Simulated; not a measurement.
# Na: Eliashberg function

Na (space group Im3̄m, No. 229); a = 4.206 Å. Computed with PBE: phonons by linear response on 6 × 6 × 6 wavevectors.

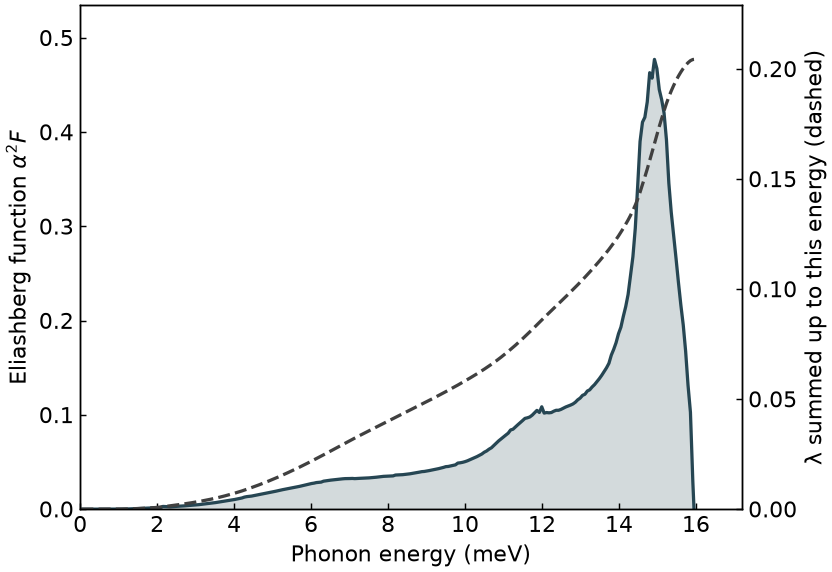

α²F counts the phonons at each energy, weighted by how strongly they scatter electrons at the Fermi level; λ is twice the integral of α²F(ω)/ω. The dashed line ends at λ = 0.20. Half of it comes from phonons under 12.9 meV. The logarithmic mean of the phonon energies, weighted by the coupling, is 10.9 meV.

Run time: 3.5 min on 16 threads of Arm Neoverse V2, shared host (DFPT phonons and electron-phonon coupling, PBE, Na, 1 atom, k-mesh 12×12×12, cutoff 1034 eV, q-mesh 6×6×6).
